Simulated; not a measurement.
# Re3B: geometry relaxation (part 1 of 2)

System: Re3B (8 atoms in the cell).
Method: DFT, PBE, plane waves, PAW, no spin polarisation.

The structure derives from an entry of the Crystallography Open Database. Figures and captions count atoms from 1; the log counts them from 0 in places.

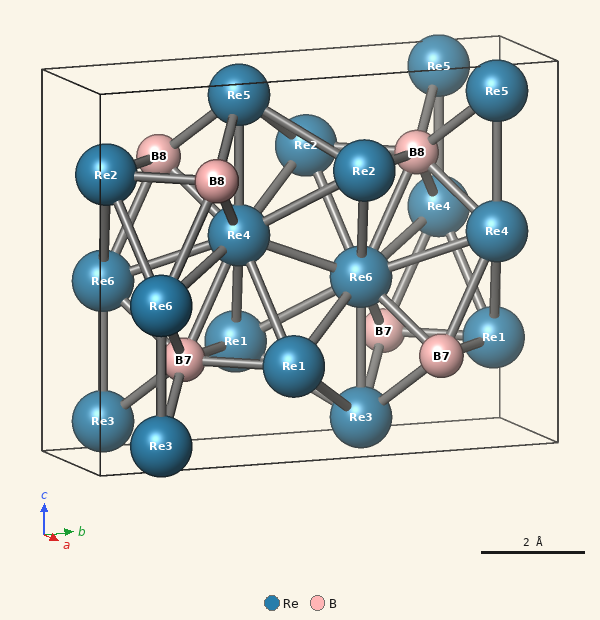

The starting structure (ball-and-stick view of the cell 2 times as large as that of the calculation, set on its symmetry axes, seen slightly off an axis; atoms are numbered from 1 in the order of the input).

**Results in brief**

| quantity | value |
| --- | --- |
| outcome | converged |
| space group (tolerance 0.01 Å) | Cmcm (63) |
| electrons treated | 96 |
| free energy | −65521.2422 eV |
| Fermi energy | 20.689 eV |
| gap on the k-point mesh | none (metallic) |
| pressure | −27.90 GPa |
| final volume | 110.11 Å³ |
| largest force (length of the vector) at the end | 0.008 eV/Å |
| final cell | a = 5.062 Å, b = 5.062 Å, c = 7.602 Å, α = 90.00°, β = 90.00°, γ = 145.58° |
| hardware | 1 thread of Arm Neoverse V1, 24 GiB of memory available, shared host |
| wall time | 54 s |
| peak memory | 0.46 GiB |

**Notes**

Settings chosen away from the usual ones: volume x 1.10, shape and atoms relaxed. These settings are looser than, or depart from, a standard set-up, so the numbers are not reference values for this system. Results for this metal are sensitive to the k-point mesh. Spin–orbit coupling is left out, which matters for Re.

**Input**
```yaml
crystal:
  lattice:
    - [1.4991782974, -4.8409095114, 0.0]
    - [1.4991782974, 4.8409095114, 0.0]
    - [0.0, 0.0, 7.5858508491]
  atoms:
    - { symbol: Re, position: [0.5770546585, 0.4229453415, 0.25] }
    - { symbol: Re, position: [0.4229453415, 0.5770546585, 0.75] }
    - { symbol: Re, position: [0.8666941862, 0.1333058138, 0.0660573515] }
    - { symbol: Re, position: [0.1333058138, 0.8666941862, 0.5660573515] }
    - { symbol: Re, position: [0.1333058138, 0.8666941862, 0.9339426485] }
    - { symbol: Re, position: [0.8666941862, 0.1333058138, 0.4339426485] }
    - { symbol: B, position: [0.2546722551, 0.7453277449, 0.25] }
    - { symbol: B, position: [0.7453277449, 0.2546722551, 0.75] }
basis:
  ecutwfc: 420
kpoints:
  mp_grid: { grid: [6, 6, 2] }
hamiltonian:
  xc: pbe
scf:
  occupations: { method: fermi_dirac, width: 0.15 }
output:
  forces: true
  stress: true
  eigenvalues: true
relax:
  adjacent_minimum: "off"
  f_tol: 0.01
  max_steps: 30
  cell: { stress_tol: 0.1, fix: [volume] }
```

Launched with:
```bash
dft run input.yaml --threads 1 --pin off --max-ram 2560MiB --backend cpu --events-out ev --progress --plain --runs-dir out
```

**The program's output**
```
band count auto-derived: 60 (N_el = 96.0; filled up to band 48; 58 by the electrons, moments and atoms)
Engine: dft, aarch64-unknown-linux-gnu
Pseudopotentials: kind: paw
Pseudopotential: Re, paw, valence charge 15, recommended cutoff 420 eV (normal), Re.paw
Pseudopotential: B, paw, valence charge 3, recommended cutoff 420 eV (normal), B.paw
Functional definition: PBE
  parameter kappa = 0.804
  parameter beta = 0.06672455060314922
  exchange = pbe_x(kappa = kappa, mu = beta*pi^2/3)
  correlation = pbe_c(beta = beta)
Crystal: 8 atoms, lattice volume = 110.107 Å³
Basis set: ecut = 420 eV, 2133 PW (Γ), exchange–correlation on 72×72×108 points (8 copies of the dense FFT grid, shifted against one another)
Bands: 60, of which v1, the nominal top of the filled ones, is band 48 counted from 1 (47 counted from 0)
Symmetry: 8 space group operations
Space group: Cmcm (ITA 63), of the structure as read, at distance tolerance 4.8e-5 Å
k-points: 26 of 72
Non-local potential: Re, projectors of the file, l = 0: 3, l = 1: 2, l = 2: 2, l = 3: 1
Non-local potential: B, projectors of the file, l = 0: 2, l = 1: 2, l = 2: 1
PAW form: soft (Blöchl's): semilocal exchange-correlation on the pseudo side does not see the compensation charge
PAW one-centre angular grid: Re, 590 points (default); XC on 64 Gauss nodes
PAW one-centre angular grid: B, 110 points (default); XC on 64 Gauss nodes
Initial density: superposition of atomic densities (neutral atoms: chi_scale 0, normalization atom), corrected by the library's trained network
Initial wavefunctions: pseudopotential atomic-orbital guess
Functional: x = pbe(κ = 0.804, μ = 0.2195149727645171), c = pbe(β = 0.06672455060314922)
SCF iter   1: F=—  HF=-65521.230903 eV  |F-HF|=—  |Δ(HF+E_count)|=         —  Δρ=7.66e-3  dr2=2.40e-2  ethr=1.77e-3  ⟨swp⟩=5.0  Hψ=5219  notcnv=0
preconditioner: auto → Kerker (q_TF=auto, 2.667 Å⁻¹)  [metal: Δε(μ)=0.044 eV  Ē_g=5.844 eV  σ=0.150 eV  W_gap=0.07  n_scr=30 (ndim 8)  ℏωp=24.5 eV  f_vac=0.000  D(μ)=4.00/eV (n_scr^D=28)]
SCF iter   2: F=—  HF=-65521.236249 eV  |F-HF|=—  |Δ(HF+E_count)|=   5.35e-3  Δρ=4.46e-3  dr2=8.80e-3  ethr=2.50e-5  ⟨swp⟩=1.5  Hψ=1851  notcnv=0
SCF iter   3: F=—  HF=-65521.238601 eV  |F-HF|=—  |Δ(HF+E_count)|=   2.35e-3  Δρ=3.33e-4  dr2=1.09e-4  ethr=9.17e-6  ⟨swp⟩=2.0  Hψ=2073  notcnv=0
SCF iter   4: F=—  HF=-65521.238594 eV  |F-HF|=—  |Δ(HF+E_count)|=   7.11e-6  Δρ=5.16e-5  dr2=2.38e-6  ethr=1.13e-7  ⟨swp⟩=2.0  Hψ=2186  notcnv=0
SCF iter   5: F=—  HF=-65521.238638 eV  |F-HF|=—  |Δ(HF+E_count)|=   4.37e-5  Δρ=1.26e-5  dr2=2.22e-7  ethr=2.48e-9  ⟨swp⟩=2.0  Hψ=2061  notcnv=0
SCF iter   6: F=-65521.238638 eV  HF=-65521.238638 eV  |F-HF|=2.76e-9  |Δ(HF+E_count)|=   4.06e-8  Δρ=2.58e-6  dr2=7.60e-9  ethr=1.04e-10  ⟨swp⟩=4.3  Hψ=4963  notcnv=0
SCF 1 converged in 6 iterations: F = -65521.238638 eV  dr2 = 7.60e-9
  greatest PAW one-centre occupation: 1.000 electrons in one spin orbital (limit 2), on the Re atom at site 5 (counted from 0), in its partial waves of l = 0
relax step   1: F+E_penalty+E_count = -65521.23863757 eV  Δ(F+E_penalty+E_count) = +0.000e0 eV  max|allowed force component| = 1.052e-1 eV/Å  Δτ_max = 0.0000 Å  P = -28.172 GPa  Ω = 110.107 Å³  fix = [volume]  reactions: volume -28.172 GPa  (6 SCF iters, dr2 threshold 1.00e-7 eV, accepted)
Initial density: handed on by an earlier stage of this run
Initial wavefunctions: those handed on with the density
iter 1 solved again at ethr=6.75e-6 eV; its pass at ethr=3.10e-3 eV (dr2=6.48e-3 eV) is discarded
SCF iter   1: F=—  HF=-65521.241239 eV  |F-HF|=—  |Δ(HF+E_count)|=         —  Δρ=2.36e-3  dr2=6.44e-3  ethr=6.75e-6  ⟨swp⟩=2.0  Hψ=5606  notcnv=0
preconditioner: auto → Kerker (q_TF=auto, 2.667 Å⁻¹)  [metal: Δε(μ)=0.047 eV  Ē_g=5.846 eV  σ=0.150 eV  W_gap=0.08  n_scr=30 (ndim 8)  ℏωp=24.5 eV  f_vac=0.000  D(μ)=4.00/eV (n_scr^D=28)]
SCF iter   2: F=—  HF=-65521.240083 eV  |F-HF|=—  |Δ(HF+E_count)|=   1.16e-3  Δρ=1.31e-3  dr2=2.06e-3  ethr=6.71e-6  ⟨swp⟩=1.2  Hψ=1582  notcnv=0
SCF iter   3: F=—  HF=-65521.239502 eV  |F-HF|=—  |Δ(HF+E_count)|=   5.80e-4  Δρ=1.69e-4  dr2=4.43e-5  ethr=2.14e-6  ⟨swp⟩=2.0  Hψ=2179  notcnv=0
SCF iter   4: F=—  HF=-65521.239564 eV  |F-HF|=—  |Δ(HF+E_count)|=   6.20e-5  Δρ=3.86e-5  dr2=1.34e-6  ethr=4.61e-8  ⟨swp⟩=2.0  Hψ=2192  notcnv=0
iter 5 did not close the SCF: its close was put off for the readings that it lacked (scf_convergence_deferred on its scf_iter line)
SCF iter   5: F=-65521.239564 eV  HF=-65521.239564 eV  |F-HF|=2.07e-8  |Δ(HF+E_count)|=   2.42e-7  Δρ=7.21e-6  dr2=5.29e-8  ethr=1.40e-9  ⟨swp⟩=2.0  Hψ=2178  notcnv=0
SCF iter   6: F=-65521.239564 eV  HF=-65521.239564 eV  |F-HF|=5.09e-10  |Δ(HF+E_count)|=   9.54e-9  Δρ=1.08e-6  dr2=1.30e-9  ethr=5.51e-11  ⟨swp⟩=2.0  Hψ=4417  notcnv=0
SCF 2 converged in 6 iterations: F = -65521.239564 eV  dr2 = 1.30e-9
relax step   2: F+E_penalty+E_count = -65521.23956409 eV  Δ(F+E_penalty+E_count) = -9.265e-4 eV  max|allowed force component| = 8.631e-2 eV/Å  Δτ_max = 0.0193 Å  P = -27.818 GPa  Ω = 110.107 Å³  energy of the carried Pulay correction = +3.697e-17 eV  fix = [volume]  reactions: volume -27.818 GPa  (6 SCF iters, dr2 threshold 6.92e-7 eV, accepted)
Basis set: ecut = 420 eV, 2121 PW (Γ), exchange–correlation on 72×72×108 points (8 copies of the dense FFT grid, shifted against one another)
iter 1 solved again at ethr=5.21e-7 eV; its pass at ethr=3.10e-3 eV (dr2=5.00e-4 eV) is discarded
SCF iter   1: F=—  HF=-65521.242259 eV  |F-HF|=—  |Δ(HF+E_count)|=         —  Δρ=8.57e-4  dr2=6.44e-4  ethr=5.21e-7  ⟨swp⟩=3.0  Hψ=6497  notcnv=0
preconditioner: auto → Kerker (q_TF=auto, 2.667 Å⁻¹)  [metal: Δε(μ)=0.041 eV  Ē_g=5.841 eV  σ=0.150 eV  W_gap=0.07  n_scr=30 (ndim 8)  ℏωp=24.5 eV  f_vac=0.000  D(μ)=4.00/eV (n_scr^D=28)]
SCF iter   2: F=—  HF=-65521.242095 eV  |F-HF|=—  |Δ(HF+E_count)|=   1.64e-4  Δρ=4.80e-4  dr2=2.16e-4  ethr=5.21e-7  ⟨swp⟩=1.0  Hψ=1560  notcnv=0
SCF iter   3: F=—  HF=-65521.242029 eV  |F-HF|=—  |Δ(HF+E_count)|=   6.66e-5  Δρ=6.12e-5  dr2=4.06e-6  ethr=2.25e-7  ⟨swp⟩=2.5  Hψ=2362  notcnv=0
iter 4 did not close the SCF: its close was put off for the readings that it lacked (scf_convergence_deferred on its scf_iter line)
SCF iter   4: F=-65521.242028 eV  HF=-65521.242028 eV  |F-HF|=2.97e-8  |Δ(HF+E_count)|=   1.21e-6  Δρ=1.09e-5  dr2=7.68e-8  ethr=4.23e-9  ⟨swp⟩=2.0  Hψ=2175  notcnv=0
iter 5 did not close the SCF: its close was put off for the readings that it lacked (scf_convergence_deferred on its scf_iter line)
SCF iter   5: F=-65521.242028 eV  HF=-65521.242028 eV  |F-HF|=1.59e-9  |Δ(HF+E_count)|=   1.05e-8  Δρ=1.73e-6  dr2=3.52e-9  ethr=8.00e-11  ⟨swp⟩=2.0  Hψ=2147  notcnv=0
SCF iter   6: F=-65521.242028 eV  HF=-65521.242028 eV  |F-HF|=6.55e-11  |Δ(HF+E_count)|=  5.68e-10  Δρ=3.27e-7  dr2=1.23e-10  ethr=3.67e-12  ⟨swp⟩=1.0  Hψ=3892  notcnv=0
SCF 3 converged in 6 iterations: F = -65521.242028 eV  dr2 = 1.23e-10
relax step   3: F+E_penalty+E_count = -65521.24202758 eV  Δ(F+E_penalty+E_count) = -2.463e-3 eV  max|allowed force component| = 1.682e-2 eV/Å  Δτ_max = 0.0069 Å  P = -27.913 GPa  Ω = 110.107 Å³  energy of the carried Pulay correction = +7.394e-17 eV  fix = [volume]  reactions: volume -27.913 GPa  (6 SCF iters, dr2 threshold 8.00e-7 eV, accepted)
iter 1 solved again at ethr=1.12e-7 eV; its pass at ethr=3.10e-3 eV (dr2=1.07e-4 eV) is discarded
SCF iter   1: F=—  HF=-65521.242100 eV  |F-HF|=—  |Δ(HF+E_count)|=         —  Δρ=2.20e-4  dr2=1.06e-4  ethr=1.12e-7  ⟨swp⟩=3.2  Hψ=6554  notcnv=0
preconditioner: auto → Kerker (q_TF=auto, 2.667 Å⁻¹)  [metal: Δε(μ)=0.041 eV  Ē_g=5.842 eV  σ=0.150 eV  W_gap=0.07  n_scr=30 (ndim 8)  ℏωp=24.5 eV  f_vac=0.000  D(μ)=4.00/eV (n_scr^D=28)]
SCF iter   2: F=—  HF=-65521.242095 eV  |F-HF|=—  |Δ(HF+E_count)|=   5.81e-6  Δρ=1.26e-4  dr2=3.82e-5  ethr=1.11e-7  ⟨swp⟩=1.0  Hψ=1561  notcnv=0
SCF iter   3: F=—  HF=-65521.242048 eV  |F-HF|=—  |Δ(HF+E_count)|=   4.66e-5  Δρ=1.67e-5  dr2=5.17e-7  ethr=3.98e-8  ⟨swp⟩=2.0  Hψ=2164  notcnv=0
SCF iter   4: F=—  HF=-65521.242139 eV  |F-HF|=—  |Δ(HF+E_count)|=   9.12e-5  Δρ=3.67e-6  dr2=1.18e-8  ethr=5.39e-10  ⟨swp⟩=2.0  Hψ=2195  notcnv=0
iter 5 did not close the SCF: its close was put off for the readings that it lacked (scf_convergence_deferred on its scf_iter line)
SCF iter   5: F=-65521.242139 eV  HF=-65521.242139 eV  |F-HF|=2.18e-10  |Δ(HF+E_count)|=   1.83e-9  Δρ=7.09e-7  dr2=5.85e-10  ethr=1.22e-11  ⟨swp⟩=2.0  Hψ=2165  notcnv=0
SCF iter   6: F=-65521.242139 eV  HF=-65521.242139 eV  |F-HF|=2.18e-11  |Δ(HF+E_count)|=  7.28e-11  Δρ=1.23e-7  dr2=1.95e-11  ethr=1.00e-12  ⟨swp⟩=1.7  Hψ=3989  notcnv=0
SCF 4 converged in 6 iterations: F = -65521.242139 eV  dr2 = 1.95e-11
relax step   4: F+E_penalty+E_count = -65521.24213921 eV  Δ(F+E_penalty+E_count) = -1.116e-4 eV  max|allowed force component| = 7.839e-3 eV/Å  Δτ_max = 0.0012 Å  P = -27.898 GPa  Ω = 110.107 Å³  energy of the carried Pulay correction = -1.849e-17 eV  fix = [volume]  reactions: volume -27.898 GPa  (6 SCF iters, dr2 threshold 1.77e-8 eV, accepted)
Initial wavefunctions: pseudopotential atomic-orbital guess (no wavefunctions were taken with the density)
iter 1 solved again at ethr=3.71e-8 eV; its pass at ethr=3.10e-3 eV (dr2=3.56e-5 eV) is discarded
SCF iter   1: F=—  HF=-65521.242108 eV  |F-HF|=—  |Δ(HF+E_count)|=         —  Δρ=1.03e-5  dr2=1.11e-8  ethr=3.71e-8  ⟨swp⟩=3.9  Hψ=8938  notcnv=0
SCF iter   2: F=—  HF=-65521.242176 eV  |F-HF|=—  |Δ(HF+E_count)|=   6.77e-5  Δρ=5.35e-6  dr2=2.94e-9  ethr=1.16e-11  ⟨swp⟩=2.9  Hψ=3073  notcnv=0
iter 3 did not close the SCF: its close was put off for the readings that it lacked (scf_convergence_deferred on its scf_iter line)
SCF iter   3: F=-65521.242176 eV  HF=-65521.242176 eV  |F-HF|=3.64e-11  |Δ(HF+E_count)|=   1.62e-8  Δρ=4.11e-7  dr2=6.42e-11  ethr=3.06e-12  ⟨swp⟩=2.1  Hψ=2238  notcnv=0
iter 4 did not close the SCF: its close was put off for the readings that it lacked (scf_convergence_deferred on its scf_iter line)
SCF iter   4: F=-65521.242176 eV  HF=-65521.242176 eV  |F-HF|=1.46e-11  |Δ(HF+E_count)|=  7.28e-11  Δρ=1.34e-7  dr2=8.93e-12  ethr=1.00e-12  ⟨swp⟩=1.0  Hψ=1560  notcnv=0
iter 5 did not close the SCF: its close was put off for the readings that it lacked (scf_convergence_deferred on its scf_iter line)
SCF iter   5: F=-65521.242176 eV  HF=-65521.242176 eV  |F-HF|=2.91e-11  |Δ(HF+E_count)|=  2.91e-11  Δρ=1.12e-8  dr2=1.01e-13  ethr=1.00e-12  ⟨swp⟩=1.0  Hψ=1560  notcnv=0
iter 6 did not close the SCF: its close was put off for the readings that it lacked (scf_convergence_deferred on its scf_iter line)
SCF iter   6: F=-65521.242176 eV  HF=-65521.242176 eV  |F-HF|=2.18e-11  |Δ(HF+E_count)|=    0.00e0  Δρ=2.54e-9  dr2=8.77e-15  ethr=1.00e-12  ⟨swp⟩=1.0  Hψ=1560  notcnv=0
SCF iter   7: F=-65521.242176 eV  HF=-65521.242176 eV  |F-HF|=0.00e0  |Δ(HF+E_count)|=    0.00e0  Δρ=4.39e-10  dr2=1.84e-16  ethr=1.00e-12  ⟨swp⟩=1.0  Hψ=3224  notcnv=0
SCF 5 converged in 7 iterations: F = -65521.242176 eV  dr2 = 1.84e-16
relax step   5: F+E_penalty+E_count = -65521.24217585 eV  Δ(F+E_penalty+E_count) = -3.664e-5 eV  max|allowed force component| = 7.832e-3 eV/Å  Δτ_max = 0.0000 Å  P = -27.898 GPa  Ω = 110.107 Å³  fix = [volume]  reactions: volume -27.898 GPa  stress off target by 5.37e-3 GPa on what of the cell is left free  SCF on the basis re-selected at this cell (its energy is not comparable with the rows above)  (7 SCF iters)
```

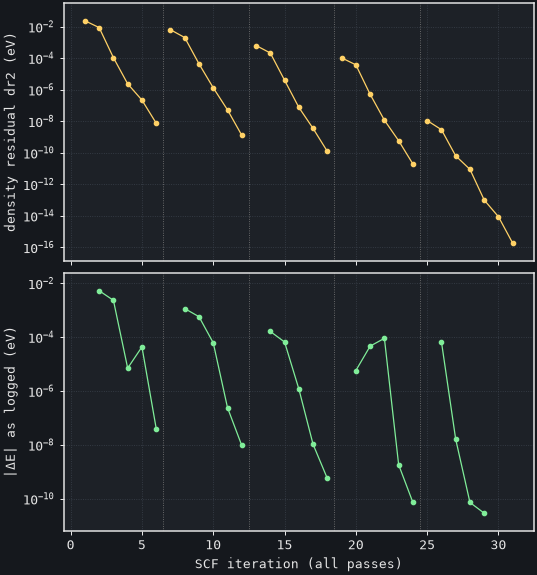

Convergence of the self-consistent field: density residual dr2 and size of the energy change against the SCF iteration. The dotted lines part the SCF passes of the relaxation: geometry steps, rejected trials and re-solves on a re-selected basis. The 5 passes take 6 to 7 iterations each, 31 in all.
